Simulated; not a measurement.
# Single-point calculation of PbO

- system: PbO (P4/nmm, 4 atoms in the cell)
- method: DFT, PBE, plane waves, PAW, no spin polarisation

The structure derives from an entry of the Crystallography Open Database. Figures and captions count atoms from 1; the log counts them from 0 in places.

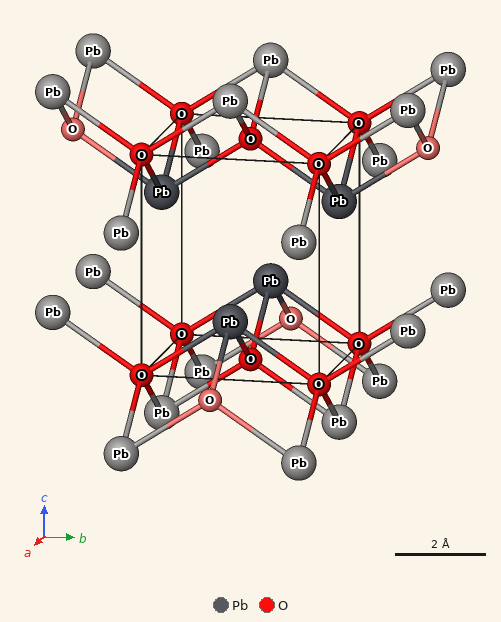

**Figure 1.** The input geometry (ball-and-stick view of the cell of the calculation, seen slightly off an axis; neighbours outside the cell are drawn fainter).

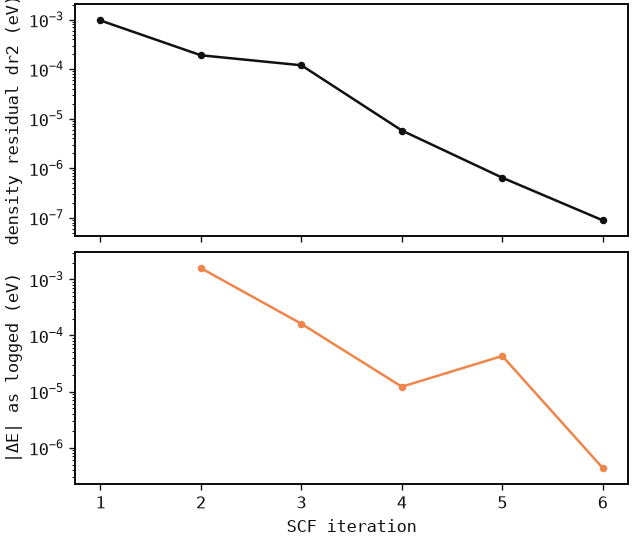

**Figure 2.** Convergence of the self-consistent field: density residual dr2 and size of the energy change against the SCF iteration. The residual falls at every step.

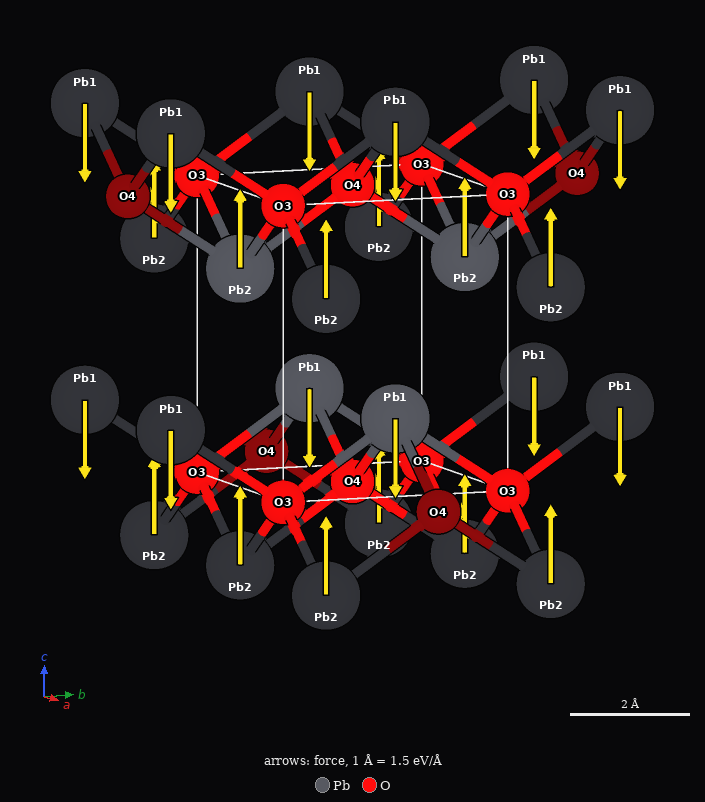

**Figure 3.** Forces on the atoms as yellow arrows (ball-and-stick view of the cell of the calculation, seen slightly off an axis; neighbours outside the cell are drawn fainter; atoms are numbered from 1 in the order of the input). The largest act on Pb1, Pb2 (2.09 eV/Å). The geometry is not a stationary point of this energy.

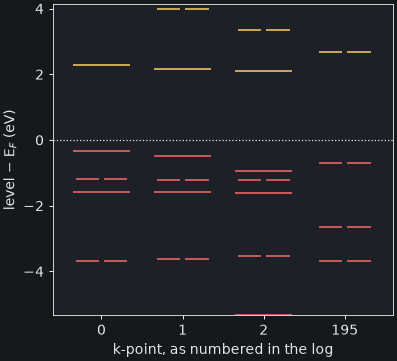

**Figure 4.** Kohn–Sham levels near the Fermi level (dotted) at the few k-points that the log prints; levels within 0.02 eV of each other stand side by side. Among these points the highest filled and lowest empty levels are 2.44 eV apart; the gap on the full mesh, 0.68 eV, has an edge at a point that isn't printed.

The input that produced these results follows, with the program's output.

**The input**
```yaml
crystal:
  lattice:
    - [4.054722624, 0.0, 0.0]
    - [0.0, 4.054722624, 0.0]
    - [0.0, 0.0, 5.04816462]
  atoms:
    - { symbol: Pb, position: [0.0, 0.5, 0.2632603656] }
    - { symbol: Pb, position: [0.5, 0.0, 0.7367396344] }
    - { symbol: O, position: [0.0, 0.0, 0.0] }
    - { symbol: O, position: [0.5, 0.5, 0.0] }
  symmetry: { detect: false }
basis:
  ecutwfc: 420
kpoints:
  mp_grid: { grid: [8, 8, 6] }
hamiltonian:
  xc: pbe
scf:
  occupations: { method: gaussian, width: 0.02 }
output:
  forces: true
  eigenvalues: true
  stress: true
```

Launch command:
```bash
dft run input.yaml --threads 1 --pin off --max-ram 1331MiB --backend cpu --events-out ev --progress --plain --runs-dir out
```

**Log**
```
Engine: dft, x86_64-unknown-linux-gnu
Pseudopotentials: kind: paw
Pseudopotential: Pb, paw, valence charge 14, recommended cutoff 420 eV (normal), Pb.paw
Pseudopotential: O, paw, valence charge 6, recommended cutoff 420 eV (normal), O.paw
Functional definition: PBE
  parameter kappa = 0.804
  parameter beta = 0.06672455060314922
  exchange = pbe_x(kappa = kappa, mu = beta*pi^2/3)
  correlation = pbe_c(beta = beta)
Crystal: 4 atoms, lattice volume = 82.996 Å³
Basis set: ecut = 420 eV, 1633 PW (Γ), exchange–correlation on 60×60×72 points (8 copies of the dense FFT grid, shifted against one another)
Bands: 24, of which v1, the nominal top of the filled ones, is band 20 counted from 1 (19 counted from 0)
Symmetry: 1 space group operations
k-points: 196 of 384 (time reversal used)
Non-local potential: Pb, projectors of the file, l = 0: 2, l = 1: 2, l = 2: 2, l = 3: 2
Non-local potential: O, projectors of the file, l = 0: 2, l = 1: 2, l = 2: 1
PAW form: soft (Blöchl's): semilocal exchange-correlation on the pseudo side does not see the compensation charge
PAW one-centre angular grid: Pb, 590 points (default); XC on 64 Gauss nodes
PAW one-centre angular grid: O, 110 points (default); XC on 64 Gauss nodes
Initial density: superposition of atomic densities (neutral atoms: chi_scale 0, normalization atom), corrected by the library's trained network
Initial wavefunctions: pseudopotential atomic-orbital guess
Functional: x = pbe(κ = 0.804, μ = 0.2195149727645171), c = pbe(β = 0.06672455060314922)
SCF iter   1: F=—  HF=-24946.792850 eV  |F-HF|=—  |Δ(HF+E_count)|=         —  Δρ=1.28e-3  dr2=9.64e-4  ethr=1.77e-3  ⟨swp⟩=6.2  Hψ=21338  notcnv=0
preconditioner: auto → Resta (q_TF=auto, 2.416 Å⁻¹)  ε∞=4.0  [insulator: Δε(μ)=0.679 eV  Ē_g=14.776 eV  σ=0.020 eV  W_gap=1.00  n_scr=18 (ndim 8)  ℏωp=25.8 eV  f_vac=0.032  D(μ)=0.00/eV (n_scr^D=0)  ε∞_Penn≈4.0]
SCF iter   2: F=—  HF=-24946.794443 eV  |F-HF|=—  |Δ(HF+E_count)|=   1.59e-3  Δρ=6.52e-4  dr2=1.91e-4  ethr=2.41e-6  ⟨swp⟩=2.7  Hψ=11216  notcnv=0
SCF iter   3: F=—  HF=-24946.794605 eV  |F-HF|=—  |Δ(HF+E_count)|=   1.62e-4  Δρ=3.85e-4  dr2=1.20e-4  ethr=4.77e-7  ⟨swp⟩=2.0  Hψ=8614  notcnv=0
SCF iter   4: F=—  HF=-24946.794593 eV  |F-HF|=—  |Δ(HF+E_count)|=   1.22e-5  Δρ=9.28e-5  dr2=5.78e-6  ethr=3.01e-7  ⟨swp⟩=2.0  Hψ=5790  notcnv=0
SCF iter   5: F=—  HF=-24946.794550 eV  |F-HF|=—  |Δ(HF+E_count)|=   4.31e-5  Δρ=2.62e-5  dr2=6.44e-7  ethr=1.44e-8  ⟨swp⟩=3.0  Hψ=9082  notcnv=0
SCF iter   6: F=-24946.794551 eV  HF=-24946.794551 eV  |F-HF|=8.88e-8  |Δ(HF+E_count)|=   4.33e-7  Δρ=9.95e-6  dr2=8.87e-8  ethr=2.50e-10  ⟨swp⟩=4.2  Hψ=22638  notcnv=0
SCF 1 converged in 6 iterations: F = -24946.794551 eV  dr2 = 8.87e-8
  greatest PAW one-centre occupation: 0.982 electrons in one spin orbital (limit 2), on the Pb atom at site 0 (counted from 0), in its partial waves of l = 2
SCF converged after 6 iterations
Free energy (F): -24946.794551 eV
Harris-Foulkes:  -24946.794551 eV  (|F-HF|=8.88e-8)
Internal energy: -24946.794551 eV  (E = F + TS)
E sigma→0 (E₀):  -24946.794551 eV
Fermi energy:    8.094615 eV
--- Per-component energies (eV) ---
  E_band       = -123.622690
  E_kinetic    = 920.514859
  E_local      = -3003.804188  (includes V_loc(G=0)·N_el)
  E_nonlocal   = 797.334179
  E_hartree    = 1176.621885
  E_xc         = -586.729398
  E_vxc        = -450.021307  (∫ρ·V_xc dr)
  E_paw        = -21127.274363  (= ΣΔE_a)
  E_vpaw       = -740.888712  (= ΣTr[D̂ρ^β])
  E_aug_tail   = 0.004830  (compensation charges beyond the density's cutoff)
  E_ewald      = -3123.462353
  E_smearing   = -0.000000  (= −TS)
  E_closure    = -0.000000  (closes the sum)
  Σ components = -24946.794551   (vs F -24946.794551, Δ=0.00e0)
--- Forces (eV/Å), atoms counted from 1 ---
  atom   1  Pb    -0.00000012    -0.00000000    -2.08860090
  atom   2  Pb    -0.00000001    -0.00000008     2.08860091
  atom   3  O     -0.00000006     0.00000004    -0.00000003
  atom   4  O     -0.00000008    -0.00000003    -0.00000008
  max |Σ_I F_I| component: 2.73e-7 eV/Å
--- Stress (GPa, compression-positive) ---
       -3.292458      -0.000000       0.000000
       -0.000000      -3.292458       0.000000
        0.000000       0.000000      -7.970409
  P = ⅓ Tr σ = -4.8518 GPa (-48.518 kbar)
--- Band table (eV; the first three rows and the last of 196) ---
  k-point 0: bands = ["-9.5420", "-9.2809", "-8.2095", "-8.2095", "-8.1725", "-8.1665", "-8.1407", "-8.0575", "-8.0543", "-8.0348", "-8.0348", "-6.8563", "0.5752", "0.9841", "4.4177", "4.4177", "6.5117", "6.8930", "6.8930", "7.7540", "10.3703", "12.5932", "12.5932", "13.8583"]
  k-point 1: bands = ["-9.5340", "-9.2731", "-8.1986", "-8.1986", "-8.1795", "-8.1621", "-8.1355", "-8.0625", "-8.0595", "-8.0474", "-8.0474", "-6.8518", "-0.1042", "1.8225", "4.4678", "4.4678", "6.4997", "6.8849", "6.8849", "7.5992", "10.2452", "12.0799", "12.0799", "13.2710"]
  k-point 2: bands = ["-9.5178", "-9.2571", "-8.2058", "-8.1685", "-8.1685", "-8.1356", "-8.1221", "-8.0813", "-8.0813", "-8.0781", "-8.0730", "-6.8429", "-0.6683", "2.7748", "4.5732", "4.5732", "6.4754", "6.8651", "6.8651", "7.1601", "10.1891", "11.4303", "11.4303", "12.2887"]
  k-point 195: bands = ["-9.4118", "-9.4117", "-8.1476", "-8.1476", "-8.1439", "-8.1439", "-8.0806", "-8.0806", "-8.0683", "-8.0683", "-7.1628", "-7.1627", "0.3540", "0.3540", "4.4116", "4.4116", "5.4455", "5.4455", "7.3982", "7.3982", "10.7597", "10.7598", "12.4945", "12.4945"]
```

**Key numbers**

```json
{"quantity": "outcome", "value": "converged"}
{"quantity": "space group (tolerance 0.01 Å)", "value": "P4/nmm (129)"}
{"quantity": "electrons treated", "value": "40"}
{"quantity": "free energy", "value": "−24946.7946 eV"}
{"quantity": "Fermi energy", "value": "8.095 eV"}
{"quantity": "gap on the k-point mesh", "value": "0.68 eV"}
{"quantity": "pressure", "value": "−4.85 GPa"}
{"quantity": "largest force (length of the vector)", "value": "2.089 eV/Å"}
{"quantity": "hardware", "value": "1 thread of an x86-64 CPU, shared host"}
{"quantity": "wall time", "value": "60 s"}
{"quantity": "peak memory", "value": "0.57 GiB"}
```

**Remarks**

Settings chosen away from the usual ones: crystal.symmetry set to {"detect": false}. Spin–orbit coupling is left out, which matters for Pb.
